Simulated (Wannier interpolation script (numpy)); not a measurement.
# Anomalous Hall conductivity of FePt by two programs

Tetraferroplatinum (FePt) in the tetragonal space group P4/mmm, with a = 2.724 Å and c = 3.720 Å. The same cell went through two programs with PBE and spin–orbit coupling: the unnamed code with norm-conserving potentials and a cutoff of 980 eV, Quantum ESPRESSO with norm-conserving potentials and 1048 eV. Both sets of Wannier functions (5 × 5 × 4 k-points) were summed by one script, so the plot compares the states and their Wannier functions, not the sum. Counted along the magnetisation, which points along a direction at right angles to c, with Fermi occupations at 300 K.

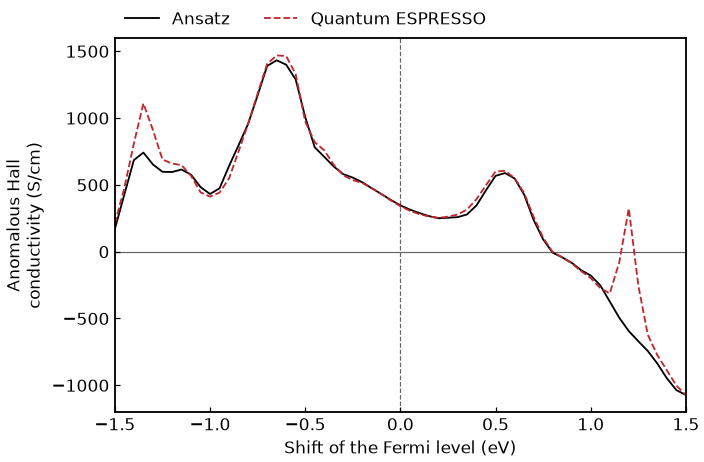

At the Fermi level the anomalous Hall conductivity is 346 with the unnamed code and 340 S/cm with Quantum ESPRESSO. Over the range shown the curves lie at most 919 S/cm apart, at +1.20 eV, or 63 % of the largest value. Impurity scattering (skew scattering, side jump) isn't included.

Unless a measurement is named, the values are calculated.

Wall times in the study that this comes from, which may hold more runs than are used here (PBE, spin-orbit, FePt, 2 atoms), on shared hosts:

| program | run | k-mesh | cutoff | hardware | wall time |
| --- | --- | --- | --- | --- | --- |
| Wannier interpolation script | sums over meshes up to 90×90×72 | 5×5×4 | 980 eV | 4 threads of Arm Neoverse N1 | 5.6 min |
| Quantum ESPRESSO's pw.x | SCF | 8×8×6 | 1047.6 eV | 4 MPI ranks of Arm Neoverse N1 | 3.6 min |
| Quantum ESPRESSO's pw.x | states at fixed density | 5×5×4 | 1047.6 eV | 4 MPI ranks of Arm Neoverse N1 | 4.2 min |
| Wannier interpolation script | sums over meshes up to 90×90×72 | 5×5×4 | 1047.6 eV | 4 threads of Arm Neoverse N1 | 4.7 min |

Each time is that of one step. Some steps read the files of earlier runs, which need not all be listed here.
